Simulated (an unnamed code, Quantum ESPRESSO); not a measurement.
The system is Gd2O3, space group P-3m1.

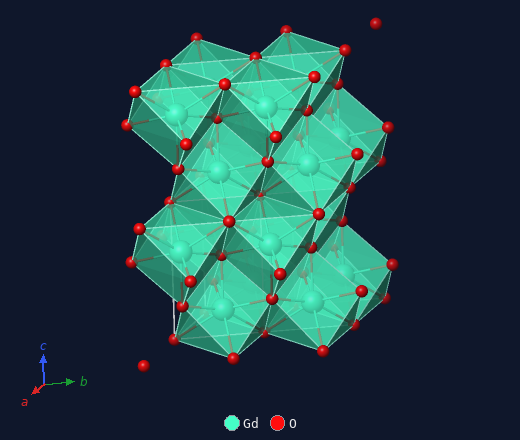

The structure (gadolinium teal, oxygen red). Bonds to atoms that aren't drawn are left out. 2×2×2 cells are drawn. Some periodic images of atoms are drawn too.

```
Gd O
1.0
     3.68136    0.00000    0.00000
    -1.84068    3.18815    0.00000
     0.00000    0.00000    5.81041
Gd O
2 3
Cartesian
  1.8407 1.0627 4.3630
  0.0000 2.1254 1.4474
  0.0000 0.0000 0.0000
  1.8407 1.0627 2.0613
  0.0000 2.1254 3.7491
```

Method: DFT PBEsol, scalar-relativistic, plane waves, norm-conserving pseudopotentials, 4f in core (unnamed code). Settings: cutoff 1142.88 eV, 9×9×4 k-mesh, fixed occupations. The files freeze the 4f shell of Gd into the core, so its moment is left out.

Q: What does the calculation give for the static dielectric tensor (ions relaxed, fixed cell)?

With one main axis (trigonal system), two principal values must be equal and the third, along that axis, is free. Polar modes add to the electronic screening, so the static value lies above ε∞ (4.63 on average), here by 16.36. The principal values of the static dielectric tensor (ions relaxed, fixed cell) are 20.05, 21.47 and 21.47.

Static dielectric tensor (ions relaxed, fixed cell):

```
21.47  0.00  0.00
 0.00 21.47  0.00
 0.00  0.00 20.05
```

Measured cost: 2.9 min on 4 threads of Arm Neoverse V2, shared host (unnamed code, DFPT phonons, PBEsol, Gd2O3, 5 atoms, k-mesh 9×9×4, cutoff 1142.9 eV).

[Host names and launcher messages were left out of these logs when they were recorded.]

[Logs are printed without paths, hosts, clocks, repeated set-up lines and the standing remarks that a program may print on its own settings, such as how far it seeks lower states.]

[Hosts, paths, dates, database ids (printed as entryN), source tags and the programs' standing remarks are cut or masked in the printed files.]

[This study's Quantum ESPRESSO runs used version 7.5.]
